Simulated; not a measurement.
**Energy of Al2O3 along a shift of atoms along one path**

System: Al2O3 (P1, 5 atoms in the cell).
Method: DFT PBEsol, scalar-relativistic, plane waves, PAW, PAW set soft_1, no spin polarisation.

The 5 runs differ only in the geometry, by a shift of atoms along one path in a fixed cell. The shift s is measured from run 3: Al1 moves along the Cartesian direction (0.87, 0.50, 0.00), and Al2, O3, O4 and O5 with it in fixed proportion. The structure derives from a Materials Project entry.

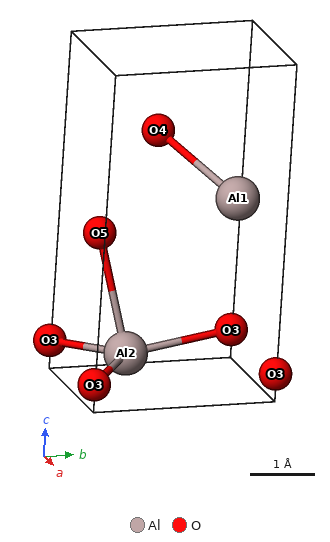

Figure 1. The structure of run 3 (ball-and-stick view of the cell of the calculation, set on other vectors, seen slightly off an axis; atoms are numbered from 1 in the order of the input).

**Input of run 3**
```yaml
crystal:
  lattice:
    - [1.5078782496, 0.8705739133, 5.7735195952]
    - [-1.5078782496, 0.8705739133, 5.7735195952]
    - [0.0, -1.7411478266, 5.7735195952]
  atoms:
    - { symbol: Al, position: [0.7842077502, 0.7591405517, 0.8778504012] }
    - { symbol: Al, position: [0.3269788235, 0.3491929046, 0.243994463] }
    - { symbol: O, position: [0.9908201654, 1.0116924628, 0.9128482587] }
    - { symbol: O, position: [0.411932477, 0.4054010756, 0.436331603] }
    - { symbol: O, position: [0.1848457215, 0.1753164698, 0.2204438116] }
basis:
  ecutwfc: 520.0
kpoints:
  mp_grid: { grid: [9, 9, 9] }
hamiltonian:
  xc: pbesol
  pseudopotentials: { kind: paw, paw: { folder: soft_1 } }
scf:
  occupations: { method: gaussian, width: 0.05 }
output:
  forces: true
  stress: true
  eigenvalues: true
```

Command:
```bash
dft run input.yaml --threads 1 --pin off --max-ram 2048MiB --backend cpu --events-out ev --progress --plain --runs-dir out
```

Lattice vectors (Å) and fractional positions of run 3:
```
   1.507878    0.870574    5.773520
  -1.507878    0.870574    5.773520
   0.000000   -1.741148    5.773520
Al  0.784208  0.759141  0.877850
Al  0.326979  0.349193  0.243994
O   0.990820  1.011692  0.912848
O   0.411932  0.405401  0.436332
O   0.184846  0.175316  0.220444
```

Run 4 differs from it as follows:
```diff
-    - { symbol: Al, position: [0.7842077502, 0.7591405517, 0.8778504012] }
-    - { symbol: Al, position: [0.3269788235, 0.3491929046, 0.243994463] }
-    - { symbol: O, position: [0.9908201654, 1.0116924628, 0.9128482587] }
-    - { symbol: O, position: [0.411932477, 0.4054010756, 0.436331603] }
-    - { symbol: O, position: [0.1848457215, 0.1753164698, 0.2204438116] }
+    - { symbol: Al, position: [0.8070662344, 0.7477113097, 0.8664211591] }
+    - { symbol: Al, position: [0.3067220637, 0.3593212845, 0.2541228429] }
+    - { symbol: O, position: [0.9717869623, 1.0212090644, 0.9223648602] }
+    - { symbol: O, position: [0.4178883852, 0.4024231215, 0.4333536489] }
+    - { symbol: O, position: [0.1935353343, 0.1709716634, 0.2160990052] }
```

**Results, with one run withheld**

| run | shift s of Al1 (Å) | free energy per atom, from the lowest run given (meV) | pressure (GPa) | gap on the mesh (eV) | force along the path (eV/Å) |
| --- | --- | --- | --- | --- | --- |
| 1 | −0.1193 | 35.31 | 2.44 | 3.83 | 2.080 |
| 2 | −0.0596 | 13.97 | 1.77 | 3.90 | 1.486 |
| 3 | 0.0000 | 0.00 | 1.33 | 3.94 | 0.852 |
| 4 | 0.0597 | ? | ? | ? | ? |
| 5 | 0.1790 | 6.82 | 1.52 | 3.93 | −1.290 |

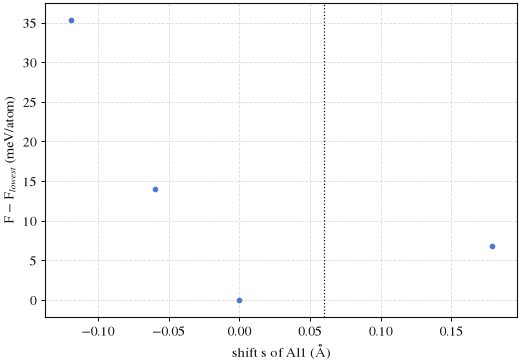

Figure 2. Free energy per atom of the runs given; the dotted line marks run 4.

Fit the runs given and predict run 4.

A quadratic polynomial in the coordinate, fitted to the 4 runs given, misses them by at most 0.20 meV per atom. With x = s − 0.0000, it reads F = 0.13045 − 162.43 x + 1115.8 x² (meV per atom). At run 4 it gives −5.59 meV per atom, and the run itself gives −6.17. The slope of the fit gives a force −dF/ds of 0.146 eV/Å along the path (summed over the atoms that move), and the printed forces give 0.176 eV/Å. The fit has its minimum at s = 0.0728 Å. So low a polynomial doesn't follow these energies more closely. The gap on the mesh lies between 3.83 eV (run 1) and 3.96 eV (run 4); run 4 has 3.96 eV. These are gaps of this functional on this mesh, which can miss the band edges; they aren't the measured gap.

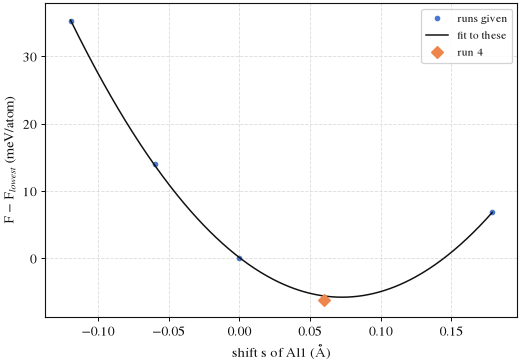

Figure 3. The fit and the withheld run.

**Output, shortened to warnings, some set-up lines, iterations and results (run 4)**
```
Warning: [file] the record states the generating functional pbe (its physics header spells it `PBE`), which answers neither for hamiltonian.xc's functional nor for the pbesol family's — results may be inconsistent (PPs are generated against a specific XC)
Warning: [file] the record states the generating functional pbe (its physics header spells it `PBE`), which answers neither for hamiltonian.xc's functional nor for the pbesol family's — results may be inconsistent (PPs are generated against a specific XC)
Basis set: ecut = 520 eV, 1245 PW (Γ), FFT grids on a1−a3, a2−a3, a3, exchange–correlation on 48×48×90 points (8 copies of the dense FFT grid, shifted against one another)
Symmetry: 1 space group operations
k-points: 365 of 729 (time reversal used)
Initial density: superposition of atomic densities (chi_scale 0.1, normalization cell, long waves kept (reshape's long-wave potential 0.01 eV rms))
[...]
SCF iter   1: F=—  HF=-2740.717657 eV  |F-HF|=—  |Δ(HF+E_count)|=         —  Δρ=1.23e-1  dr2=6.83e0  ethr=3.10e-3  ⟨swp⟩=6.2  Hψ=34604  notcnv=0
SCF iter   2: F=—  HF=-2738.800448 eV  |F-HF|=—  |Δ(HF+E_count)|=    1.92e0  Δρ=3.37e-2  dr2=3.29e-1  ethr=3.10e-3  ⟨swp⟩=2.7  Hψ=15370  notcnv=0  defer=365
SCF iter   3: F=—  HF=-2738.733875 eV  |F-HF|=—  |Δ(HF+E_count)|=   6.66e-2  Δρ=1.26e-2  dr2=4.31e-2  ethr=1.37e-3  ⟨swp⟩=2.0  Hψ=7127  notcnv=0  defer=365
SCF iter   4: F=—  HF=-2738.729743 eV  |F-HF|=—  |Δ(HF+E_count)|=   4.13e-3  Δρ=9.21e-4  dr2=2.37e-4  ethr=1.80e-4  ⟨swp⟩=3.0  Hψ=11161  notcnv=0  defer=365
SCF iter   5: F=—  HF=-2738.729713 eV  |F-HF|=—  |Δ(HF+E_count)|=   2.99e-5  Δρ=2.68e-4  dr2=1.32e-5  ethr=9.89e-7  ⟨swp⟩=2.0  Hψ=9269  notcnv=0
SCF iter   6: F=—  HF=-2738.729733 eV  |F-HF|=—  |Δ(HF+E_count)|=   1.92e-5  Δρ=5.42e-5  dr2=8.79e-7  ethr=5.49e-8  ⟨swp⟩=2.0  Hψ=9110  notcnv=0
SCF iter   7: F=-2738.729732 eV  HF=-2738.729732 eV  |F-HF|=1.82e-8  |Δ(HF+E_count)|=   1.88e-7  Δρ=1.17e-5  dr2=3.26e-8  ethr=4.17e-10  ⟨swp⟩=5.2  Hψ=28579  notcnv=0
SCF 1 converged in 7 iterations: F = -2738.729732 eV  dr2 = 3.26e-8
SCF converged after 7 iterations
Free energy (F): -2738.729732 eV
Harris-Foulkes:  -2738.729732 eV  (|F-HF|=1.82e-8)
Internal energy: -2738.729732 eV  (E = F + TS)
E sigma→0 (E₀):  -2738.729732 eV
Fermi energy:    9.596193 eV
--- Per-component energies (eV) ---
  E_band       = 14.518967
  E_kinetic    = 565.756875
  E_local      = -1027.532614  (includes V_loc(G=0)·N_el)
  E_nonlocal   = 177.498698
  E_hartree    = 387.484445
  E_xc         = -291.473023
  E_vxc        = -336.996734  (∫ρ·V_xc dr)
  E_paw        = -1386.270257  (= ΣΔE_a)
  E_vpaw       = -139.171782  (= ΣTr[D̂ρ^β])
  E_aug_tail   = 0.000652  (compensation charges beyond the density's cutoff)
  E_ewald      = -1164.338650
  E_core_change = 0.144142  (= ΣΔE_core)
  E_smearing   = -0.000000  (= −TS)
  E_closure    = 0.000000  (closes the sum)
  Σ components = -2738.729732   (vs F -2738.729732, Δ=0.00e0)
--- Forces (eV/Å), atoms counted from 1 ---
  atom   1  Al    -0.44044942     0.81665841    -0.00084224
  atom   2  Al     0.41146359    -0.67437284     0.03251297
  atom   3  O      0.09098950    -0.44371423     0.02146093
  atom   4  O     -0.12795651     0.05439453    -0.12279684
  atom   5  O      0.06596264     0.24701508     0.06967375
  max |Σ_I F_I| component: 1.91e-5 eV/Å
--- Stress (GPa, compression-positive) ---
       -2.181392       1.594932       1.424869
        1.594930       3.471816      -0.230102
        1.424865      -0.230111       2.106252
  P = ⅓ Tr σ = 1.1322 GPa (11.322 kbar)
```

The program warns: the PAW datasets were made with another functional.

Timing: 5 timed runs behind this (PBEsol single point; inputs of 5 atoms) took 60 to 61 s of wall time each (median 60 s), on one thread of Arm Neoverse N1. The hosts were shared, so the times are rough. The program was a development build.
